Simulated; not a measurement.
**Geometry relaxation, with input and output: Ta16O (part 1 of 3)**

The run: geometry relaxation of Ta16O (slab, 17 atoms in the cell). Method and program: DFT PBE, scalar-relativistic, plane waves, PAW, PAW set soft_1, no spin polarisation.

The structure derives from an entry of the Crystallography Open Database. The input holds or restrains some coordinates. Forces given for the steps count only the free coordinates. Figures and captions count atoms from 1; the log counts them from 0 in places.

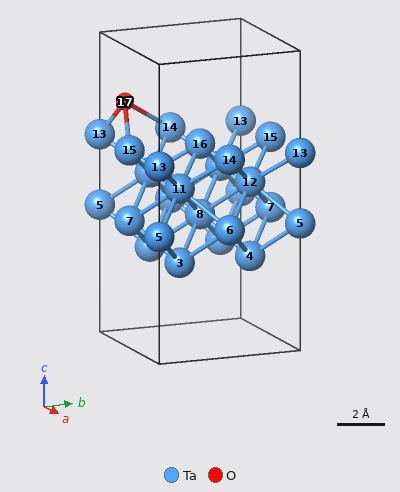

*The starting structure (ball-and-stick view of the cell of the calculation, with the vacuum cut short, seen slightly off an axis; atoms are numbered from 1 in the order of the input). An atom can appear more than once, as a periodic image.*

**Results in brief**

```tsv
quantity	value
outcome	converged under the restraints of the input
electrons treated	214
free energy	−159484.9242 eV
work function, top face	4.17 eV
work function, bottom face	4.02 eV
Fermi energy	3.605 eV
gap on the k-point mesh	none (metallic)
final volume	894.45 Å³
work function (upper face)	4.17 eV
largest force (length of the vector) at the end, held atoms and coordinates included	1.941 eV/Å
hardware	4 threads of Arm Neoverse V1, 24 GiB of memory available, shared host
wall time	2.2 min (CPU time 8.5 min)
peak memory	2.5 GiB
```

Notes on the run: the exchange-correlation potential is rough where the density is thin. Spin–orbit coupling is left out, which matters for Ta.

**Input**
```yaml
crystal:
  lattice:
    - [6.6379342676, 0.0, 0.0]
    - [0.0, 6.6379342676, 0.0]
    - [0.0, 0.0, 20.2996557945]
  atoms:
    - { symbol: Ta, position: [0.25, 0.25, 0.1970476761] }
    - { symbol: Ta, position: [0.25, 0.75, 0.1970476761] }
    - { symbol: Ta, position: [0.75, 0.25, 0.1970476761] }
    - { symbol: Ta, position: [0.75, 0.75, 0.1970476761] }
    - { symbol: Ta, position: [0.0, 0.0, 0.2787970212] }
    - { symbol: Ta, position: [0.0, 0.5, 0.2787970212] }
    - { symbol: Ta, position: [0.5, 0.0, 0.2787970212] }
    - { symbol: Ta, position: [0.5, 0.5, 0.2787970212] }
    - { symbol: Ta, position: [0.25, 0.25, 0.3599139039] }
    - { symbol: Ta, position: [0.25, 0.75, 0.3599139039] }
    - { symbol: Ta, position: [0.75, 0.25, 0.3599139039] }
    - { symbol: Ta, position: [0.75, 0.75, 0.3599139039] }
    - { symbol: Ta, position: [0.0, 0.0, 0.4334879312] }
    - { symbol: Ta, position: [0.0, 0.5, 0.4334879312] }
    - { symbol: Ta, position: [0.5, 0.0, 0.4334879312] }
    - { symbol: Ta, position: [0.5, 0.5, 0.4334879312] }
    - { symbol: O, position: [0.125, 0.125, 0.5103365249] }
basis:
  ecutwfc: 420
kpoints:
  mp_grid: { grid: [4, 4, 1] }
hamiltonian:
  xc: pbe
  pseudopotentials: { kind: paw, paw: { folder: soft_1 } }
scf:
  occupations: { method: gaussian, width: 0.1 }
output:
  forces: true
  eigenvalues: true
  write_density: true
  write_potential: true
  elf: true
  volumetric_format: npy
relax:
  adjacent_minimum: "off"
  f_tol: 0.025
  max_steps: 16
  constraints:
    - { sites: [0, 1, 2, 3, 4, 5, 6, 7, 8, 9, 10, 11, 12, 13, 14, 15] }
    - { sites: [16], fix: xy }
efield:
  axis: 3
  dipole_correction: true
  ramp_width: 0.04
```

Launched with:
```bash
dft run input.yaml --threads 4 --pin off --max-ram 12288MiB --backend cpu --events-out ev --progress --plain --runs-dir out
```

**What the program printed**
```
Engine: dft, aarch64-unknown-linux-gnu
Pseudopotentials: kind: paw
Pseudopotential: Ta, paw, valence charge 13, recommended cutoff 420 eV (normal), [file]
Pseudopotential: O, paw, valence charge 6, recommended cutoff 420 eV (normal), [file]
Functional definition: PBE
  parameter kappa = 0.804
  parameter beta = 0.06672455060314922
  exchange = pbe_x(kappa = kappa, mu = beta*pi^2/3)
  correlation = pbe_c(beta = beta)
Crystal: 17 atoms, lattice volume = 894.447 Å³
Basis set: ecut = 420 eV, 17475 PW (Γ), exchange–correlation on 90×90×288 points (8 copies of the dense FFT grid, shifted against one another)
Bands: 129, of which v1, the nominal top of the filled ones, is band 107 counted from 1 (106 counted from 0)
Symmetry: 2 space group operations
Space group: Cm (ITA 8), of the structure as read, at distance tolerance 9.6e-5 Å
k-points: 7 of 16 (time reversal used)
Non-local potential: Ta, projectors of the file, l = 0: 3, l = 1: 2, l = 2: 2, l = 3: 1
Non-local potential: O, projectors of the file, l = 0: 2, l = 1: 2, l = 2: 1
PAW form: soft (Blöchl's): semilocal exchange-correlation on the pseudo side does not see the compensation charge
PAW one-centre angular grid: Ta, 590 points (default); XC on 64 Gauss nodes
PAW one-centre angular grid: O, 110 points (default); XC on 64 Gauss nodes
Initial density: superposition of atomic densities (neutral atoms: chi_scale 0, normalization atom)
Initial wavefunctions: pseudopotential atomic-orbital guess
Functional: x = pbe(κ = 0.804, μ = 0.2195149727645171), c = pbe(β = 0.06672455060314922)
SCF iter   1: F=—  HF=-159503.667373 eV  |F-HF|=—  |Δ(HF+E_count)|=         —  Δρ=5.40e-2  dr2=1.71e2  ethr=3.10e-3  p=-0.000 e·Å  D=-1.37e-6 V/Å  ΔV_dip=0.00 eV  dr2_dipole=1.17e1  V_vac-E_F(+/−)=6.81/6.81 eV  ⟨swp⟩=9.7  Hψ=4623  notcnv=0
efield: sawtooth ramp at fractional position 0.8337 (placed from the atoms, in the widest stretch of the axis that holds none; the zero of the levels goes with the place), width 0.0400; the density the first Hamiltonian is built on has a dipole p = -0.000 e·Å; the dipole correction subtracts the counter field D = -1.37e-6 V/Å, which shifts the + side's vacuum level by +0.00 eV against the − side's; the planar-averaged density in the ramp window peaks in size at 2.4e-6 e/Å³
preconditioner: auto → LDOS  [metal: Δε(μ)=0.039 eV  Ē_g=4.414 eV  σ=0.100 eV  W_gap=0.21  n_scr=160 (ndim 8)  ℏωp=11.4 eV  f_vac=0.548  D(μ)=8.99/eV (n_scr^D=40)  β→1.0]
SCF iter   2: F=—  HF=-159584.617449 eV  |F-HF|=—  |Δ(HF+E_count)|=    8.10e1  Δρ=1.40e-1  dr2=2.77e3  ethr=3.10e-3  p=-1.575 e·Å  D=-3.19e-1 V/Å  ΔV_dip=6.47 eV  dr2_dipole=1.24e3  V_vac-E_F(+/−)=3.12/-3.35 eV  ⟨swp⟩=19.7  Hψ=9035  notcnv=0  defer=75  recentre
SCF iter   3: F=—  HF=-159490.449181 eV  |F-HF|=—  |Δ(HF+E_count)|=    9.42e1  Δρ=3.15e-2  dr2=6.22e1  ethr=3.10e-3  p=-0.162 e·Å  D=-3.27e-2 V/Å  ΔV_dip=0.66 eV  dr2_dipole=5.70e0  V_vac-E_F(+/−)=6.23/5.60 eV  ⟨swp⟩=12.0  Hψ=5399  notcnv=0  defer=68
SCF iter   4: F=—  HF=-159484.898126 eV  |F-HF|=—  |Δ(HF+E_count)|=    5.55e0  Δρ=8.03e-3  dr2=2.48e0  ethr=3.10e-3  p=0.216 e·Å  D=4.37e-2 V/Å  ΔV_dip=-0.89 eV  dr2_dipole=2.07e-1  V_vac-E_F(+/−)=4.71/5.58 eV  ⟨swp⟩=6.9  Hψ=2298  notcnv=0  defer=70
SCF iter   5: F=—  HF=-159484.708148 eV  |F-HF|=—  |Δ(HF+E_count)|=   1.90e-1  Δρ=2.59e-3  dr2=5.91e-1  ethr=1.16e-3  p=-0.111 e·Å  D=-2.25e-2 V/Å  ΔV_dip=0.46 eV  dr2_dipole=1.94e-1  V_vac-E_F(+/−)=4.61/4.16 eV  ⟨swp⟩=2.7  Hψ=1274  notcnv=0  defer=70
SCF iter   6: F=—  HF=-159484.723142 eV  |F-HF|=—  |Δ(HF+E_count)|=   1.50e-2  Δρ=1.55e-3  dr2=2.07e-1  ethr=2.76e-4  p=-0.315 e·Å  D=-6.38e-2 V/Å  ΔV_dip=1.29 eV  dr2_dipole=9.81e-2  V_vac-E_F(+/−)=4.47/3.19 eV  ⟨swp⟩=2.0  Hψ=1205  notcnv=0  defer=69
SCF iter   7: F=—  HF=-159484.707532 eV  |F-HF|=—  |Δ(HF+E_count)|=   1.56e-2  Δρ=6.92e-4  dr2=1.10e-1  ethr=9.67e-5  p=-0.285 e·Å  D=-5.76e-2 V/Å  ΔV_dip=1.17 eV  dr2_dipole=7.36e-2  V_vac-E_F(+/−)=4.46/3.30 eV  ⟨swp⟩=2.9  Hψ=1013  notcnv=0  defer=67
SCF iter   8: F=—  HF=-159484.697517 eV  |F-HF|=—  |Δ(HF+E_count)|=   1.00e-2  Δρ=4.13e-4  dr2=4.07e-2  ethr=5.12e-5  p=-0.230 e·Å  D=-4.66e-2 V/Å  ΔV_dip=0.95 eV  dr2_dipole=2.64e-2  V_vac-E_F(+/−)=4.46/3.52 eV  ⟨swp⟩=1.7  Hψ=882  notcnv=0  defer=66
SCF iter   9: F=—  HF=-159484.691586 eV  |F-HF|=—  |Δ(HF+E_count)|=   5.93e-3  Δρ=1.64e-4  dr2=1.20e-3  ethr=1.90e-5  p=-0.147 e·Å  D=-2.97e-2 V/Å  ΔV_dip=0.60 eV  dr2_dipole=6.52e-4  V_vac-E_F(+/−)=4.48/3.88 eV  ⟨swp⟩=2.4  Hψ=1132  notcnv=0  defer=66
SCF iter  10: F=—  HF=-159484.692328 eV  |F-HF|=—  |Δ(HF+E_count)|=   7.42e-4  Δρ=7.20e-5  dr2=2.67e-4  ethr=5.59e-7  p=-0.114 e·Å  D=-2.30e-2 V/Å  ΔV_dip=0.47 eV  dr2_dipole=5.73e-5  V_vac-E_F(+/−)=4.48/4.02 eV  ⟨swp⟩=3.9  Hψ=1365  notcnv=0  defer=66
SCF iter  11: F=—  HF=-159484.692332 eV  |F-HF|=—  |Δ(HF+E_count)|=   3.87e-6  Δρ=2.92e-5  dr2=2.26e-5  ethr=1.25e-7  p=-0.112 e·Å  D=-2.27e-2 V/Å  ΔV_dip=0.46 eV  dr2_dipole=6.53e-7  V_vac-E_F(+/−)=4.48/4.02 eV  ⟨swp⟩=2.3  Hψ=1144  notcnv=0  defer=66
SCF iter  12: F=-159484.692334 eV  HF=-159484.692333 eV  |F-HF|=9.15e-7  |Δ(HF+E_count)|=   9.82e-7  Δρ=8.15e-6  dr2=1.25e-6  ethr=7.30e-9  p=-0.111 e·Å  D=-2.26e-2 V/Å  ΔV_dip=0.46 eV  dr2_dipole=3.22e-9  V_vac-E_F(+/−)=4.48/4.03 eV  ⟨swp⟩=36.6  Hψ=12235  notcnv=0
SCF 1 converged in 12 iterations: F = -159484.692334 eV  dr2 = 1.25e-6
  Residual-converged pass: ⟨swp⟩=1.0  Hψ=931  notcnv=0  max |occ|·‖R‖ = 6.9e-9 eV (tolerance 1.0e-8 eV)  dr2=1.25e-6  dr2_onsite=1.26e-8  max |Δocc| = 1.5e-10
  greatest PAW one-centre occupation: 0.999 electrons in one spin orbital (limit 2), on the Ta atom at site 12 (counted from 0), in its partial waves of l = 0
relax step   1: F+E_penalty+E_count = -159484.69233407 eV  Δ(F+E_penalty+E_count) = +0.000e0 eV  max|allowed force component| = 2.546e0 eV/Å  Δτ_max = 0.0000 Å  (12 SCF iters, dr2 threshold 1.56e-5 eV, accepted)
Initial density: handed on by an earlier stage of this run
Initial wavefunctions: those handed on with the density
iter 1 solved again at ethr=6.71e-5 eV; its pass at ethr=3.10e-3 eV (dr2=1.44e-1 eV) is discarded
SCF iter   1: F=—  HF=-159484.965970 eV  |F-HF|=—  |Δ(HF+E_count)|=         —  Δρ=3.62e-3  dr2=1.43e-1  ethr=6.71e-5  p=-0.111 e·Å  D=-2.26e-2 V/Å  ΔV_dip=0.46 eV  dr2_dipole=2.71e-2  V_vac-E_F(+/−)=4.47/4.02 eV  ⟨swp⟩=2.0  Hψ=2843  notcnv=0  defer=57
efield: sawtooth ramp at fractional position 0.8337 (handed on by an earlier solve), width 0.0400; the density the first Hamiltonian is built on has a dipole p = -0.111 e·Å; the dipole correction subtracts the counter field D = -2.26e-2 V/Å, which shifts the + side's vacuum level by +0.46 eV against the − side's; the planar-averaged density in the ramp window peaks in size at 7.1e-6 e/Å³
preconditioner: auto → LDOS  [metal: Δε(μ)=0.042 eV  Ē_g=3.421 eV  σ=0.100 eV  W_gap=0.22  n_scr=160 (ndim 8)  ℏωp=11.4 eV  f_vac=0.557  D(μ)=16.42/eV (n_scr^D=82)  β→1.0]
SCF iter   2: F=—  HF=-159484.930044 eV  |F-HF|=—  |Δ(HF+E_count)|=   3.59e-2  Δρ=1.58e-3  dr2=3.96e-2  ethr=6.69e-5  p=-0.029 e·Å  D=-5.94e-3 V/Å  ΔV_dip=0.12 eV  dr2_dipole=2.75e-3  V_vac-E_F(+/−)=4.14/4.02 eV  ⟨swp⟩=3.0  Hψ=1719  notcnv=0  defer=57
SCF iter   3: F=—  HF=-159484.923241 eV  |F-HF|=—  |Δ(HF+E_count)|=   6.80e-3  Δρ=4.12e-4  dr2=2.88e-3  ethr=1.85e-5  p=-0.047 e·Å  D=-9.46e-3 V/Å  ΔV_dip=0.19 eV  dr2_dipole=1.03e-4  V_vac-E_F(+/−)=4.21/4.02 eV  ⟨swp⟩=2.6  Hψ=1497  notcnv=0  defer=57
SCF iter   4: F=—  HF=-159484.922953 eV  |F-HF|=—  |Δ(HF+E_count)|=   2.88e-4  Δρ=1.21e-4  dr2=3.47e-4  ethr=1.35e-6  p=-0.043 e·Å  D=-8.71e-3 V/Å  ΔV_dip=0.18 eV  dr2_dipole=1.64e-5  V_vac-E_F(+/−)=4.20/4.02 eV  ⟨swp⟩=3.0  Hψ=1422  notcnv=0  defer=57
SCF iter   5: F=-159484.922985 eV  HF=-159484.922999 eV  |F-HF|=1.34e-5  |Δ(HF+E_count)|=   4.55e-5  Δρ=4.85e-5  dr2=4.76e-5  ethr=4.67e-8  p=-0.042 e·Å  D=-8.55e-3 V/Å  ΔV_dip=0.17 eV  dr2_dipole=1.67e-8  V_vac-E_F(+/−)=4.20/4.02 eV  ⟨swp⟩=23.1  Hψ=9732  notcnv=0
SCF 2 converged in 5 iterations: F = -159484.922985 eV  dr2 = 4.76e-5
relax step   2: F+E_penalty+E_count = -159484.92298549 eV  Δ(F+E_penalty+E_count) = -2.307e-1 eV  max|allowed force component| = 2.110e-1 eV/Å  Δτ_max = 0.1559 Å  (5 SCF iters, dr2 threshold 1.00e-4 eV, accepted)
SCF iter   1: F=—  HF=-159484.924514 eV  |F-HF|=—  |Δ(HF+E_count)|=         —  Δρ=3.00e-4  dr2=1.21e-3  ethr=3.92e-6  p=-0.042 e·Å  D=-8.55e-3 V/Å  ΔV_dip=0.17 eV  dr2_dipole=2.19e-4  V_vac-E_F(+/−)=4.19/4.02 eV  ⟨swp⟩=2.9  Hψ=1695  notcnv=0  defer=1
efield: sawtooth ramp at fractional position 0.8337 (handed on by an earlier solve), width 0.0400; the density the first Hamiltonian is built on has a dipole p = -0.042 e·Å; the dipole correction subtracts the counter field D = -8.55e-3 V/Å, which shifts the + side's vacuum level by +0.17 eV against the − side's; the planar-averaged density in the ramp window peaks in size at 6.4e-6 e/Å³
preconditioner: auto → LDOS  [metal: Δε(μ)=0.016 eV  Ē_g=3.423 eV  σ=0.100 eV  W_gap=0.09  n_scr=160 (ndim 8)  ℏωp=11.4 eV  f_vac=0.557  D(μ)=16.11/eV (n_scr^D=74)  β→1.0]
SCF iter   2: F=—  HF=-159484.924176 eV  |F-HF|=—  |Δ(HF+E_count)|=   3.38e-4  Δρ=1.48e-4  dr2=3.50e-4  ethr=5.68e-7  p=-0.036 e·Å  D=-7.32e-3 V/Å  ΔV_dip=0.15 eV  dr2_dipole=2.23e-5  V_vac-E_F(+/−)=4.17/4.02 eV  ⟨swp⟩=3.0  Hψ=1644  notcnv=0  defer=1
SCF iter   3: F=—  HF=-159484.924162 eV  |F-HF|=—  |Δ(HF+E_count)|=   1.39e-5  Δρ=4.82e-5  dr2=4.56e-5  ethr=1.64e-7  p=-0.037 e·Å  D=-7.55e-3 V/Å  ΔV_dip=0.15 eV  dr2_dipole=1.04e-6  V_vac-E_F(+/−)=4.18/4.02 eV  ⟨swp⟩=2.0  Hψ=1151  notcnv=0  defer=1
SCF iter   4: F=—  HF=-159484.924163 eV  |F-HF|=—  |Δ(HF+E_count)|=   3.04e-7  Δρ=1.58e-5  dr2=7.29e-6  ethr=2.13e-8  p=-0.037 e·Å  D=-7.49e-3 V/Å  ΔV_dip=0.15 eV  dr2_dipole=2.15e-7  V_vac-E_F(+/−)=4.17/4.02 eV  ⟨swp⟩=2.4  Hψ=1185  notcnv=0  defer=1
SCF iter   5: F=-159484.924166 eV  HF=-159484.924165 eV  |F-HF|=6.71e-7  |Δ(HF+E_count)|=   2.25e-6  Δρ=6.30e-6  dr2=6.79e-7  ethr=1.30e-9  p=-0.037 e·Å  D=-7.47e-3 V/Å  ΔV_dip=0.15 eV  dr2_dipole=1.04e-10  V_vac-E_F(+/−)=4.17/4.02 eV  ⟨swp⟩=19.4  Hψ=8094  notcnv=0
SCF 3 converged in 5 iterations: F = -159484.924166 eV  dr2 = 6.79e-7
relax step   3: F+E_penalty+E_count = -159484.92416560 eV  Δ(F+E_penalty+E_count) = -1.180e-3 eV  max|allowed force component| = 2.009e-2 eV/Å  Δτ_max = 0.0119 Å  (5 SCF iters, dr2 threshold 2.78e-6 eV, accepted)
iter 1 solved again at ethr=3.17e-10 eV; its pass at ethr=3.10e-3 eV (dr2=6.79e-7 eV) is discarded
SCF iter   1: F=—  HF=-159484.924140 eV  |F-HF|=—  |Δ(HF+E_count)|=         —  Δρ=6.33e-6  dr2=6.81e-7  ethr=3.17e-10  p=-0.037 e·Å  D=-7.47e-3 V/Å  ΔV_dip=0.15 eV  dr2_dipole=1.62e-11  V_vac-E_F(+/−)=4.17/4.02 eV  ⟨swp⟩=1.0  Hψ=2142  notcnv=0
efield: sawtooth ramp at fractional position 0.8337 (handed on by an earlier solve), width 0.0400; the density the first Hamiltonian is built on has a dipole p = -0.037 e·Å; the dipole correction subtracts the counter field D = -7.47e-3 V/Å, which shifts the + side's vacuum level by +0.15 eV against the − side's; the planar-averaged density in the ramp window peaks in size at 6.5e-6 e/Å³
preconditioner: auto → LDOS  [metal: Δε(μ)=0.015 eV  Ē_g=3.424 eV  σ=0.100 eV  W_gap=0.08  n_scr=160 (ndim 8)  ℏωp=11.4 eV  f_vac=0.557  D(μ)=16.09/eV (n_scr^D=74)  β→1.0]
SCF iter   2: F=—  HF=-159484.924166 eV  |F-HF|=—  |Δ(HF+E_count)|=   2.60e-5  Δρ=4.90e-6  dr2=4.56e-7  ethr=3.17e-10  p=-0.037 e·Å  D=-7.46e-3 V/Å  ΔV_dip=0.15 eV  dr2_dipole=2.85e-9  V_vac-E_F(+/−)=4.17/4.02 eV  ⟨swp⟩=2.0  Hψ=1429  notcnv=0
SCF iter   3: F=-159484.924166 eV  HF=-159484.924166 eV  |F-HF|=7.97e-8  |Δ(HF+E_count)|=   8.55e-8  Δρ=1.37e-6  dr2=4.67e-8  ethr=4.67e-11  p=-0.037 e·Å  D=-7.46e-3 V/Å  ΔV_dip=0.15 eV  dr2_dipole=2.89e-10  V_vac-E_F(+/−)=4.17/4.02 eV  ⟨swp⟩=9.3  Hψ=6890  notcnv=0
SCF 4 converged in 3 iterations: F = -159484.924166 eV  dr2 = 4.67e-8
relax step   4: F+E_penalty+E_count = -159484.92416599 eV  Δ(F+E_penalty+E_count) = -3.832e-7 eV  max|allowed force component| = 2.016e-2 eV/Å  Δτ_max = 0.0000 Å  (3 SCF iters, accepted)
```

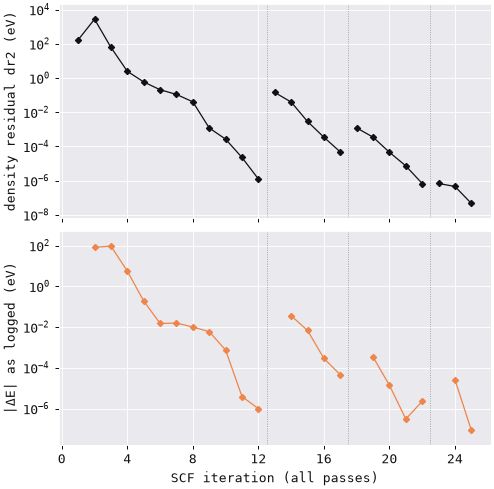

*Convergence of the self-consistent field: density residual dr2 and size of the energy change against the SCF iteration. The dotted lines part the SCF passes of the relaxation: geometry steps, rejected trials and re-solves on a re-selected basis.*

The passes take 12, 5, 5 and 3 iterations.

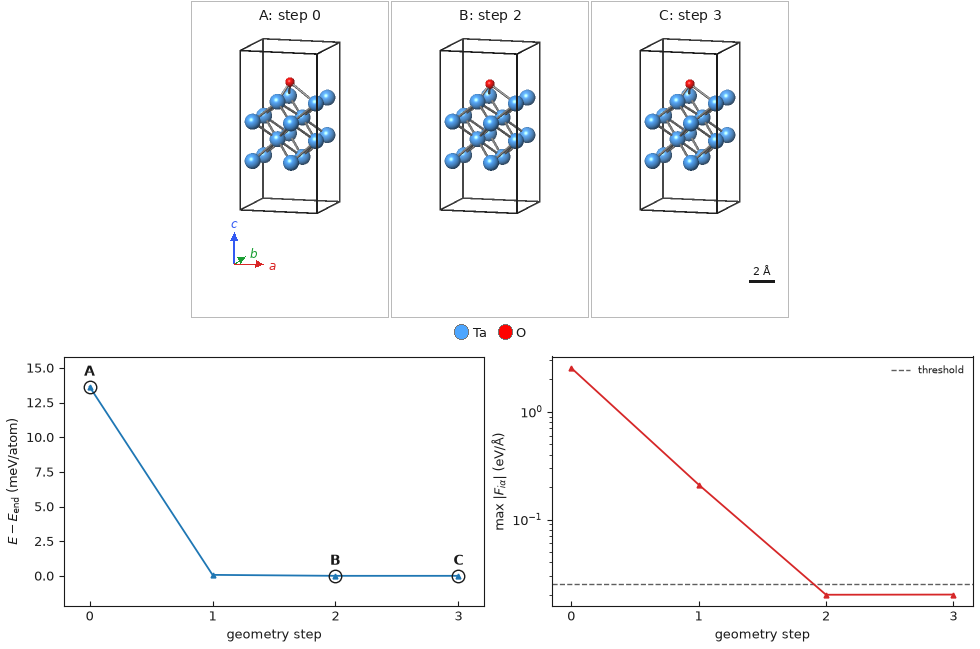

*Frames of the restrained relaxation (ball-and-stick view of the cell of the calculation, with the vacuum cut short (origin shifted), seen slightly off an axis) above the curves, on which the letters mark them (the first geometry is step 0 here and step 1 in the log).*

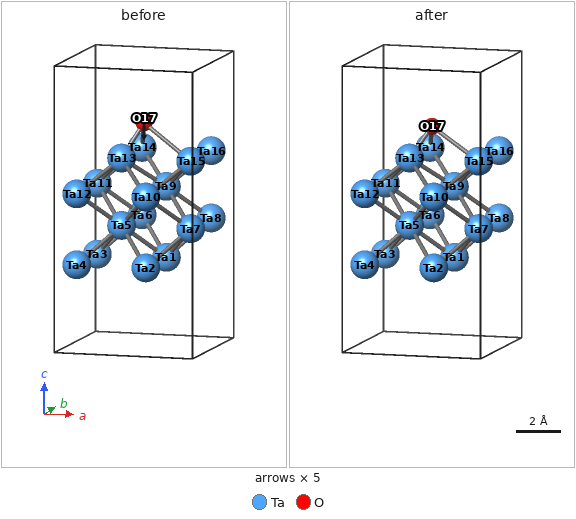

*Before (left) and after (right) the restrained relaxation, at one scale (ball-and-stick view of the cell of the calculation, with the vacuum cut short (origin shifted), seen slightly off an axis). The black arrows give the displacements, magnified 5 times.*

O17 moves most: 0.17 Å. Ta stays in place. The cell stays as it was. Distances before and after: Ta13–O17 1.952 → 1.821 Å, Ta14–O17 3.053 → 2.970 Å. Among the angles that change: Ta13–O17–Ta14 79.8° → 84.0°, Ta14–O17–Ta15 100.5° → 104.4°, Ta12–Ta13–O17 159.4° → 162.6°. Over 3 geometry steps the energy falls by 13.6 meV per atom. The largest force component goes from 2.5 to 0.02 eV/Å. (Atoms are counted from 1 in the order of the input.)
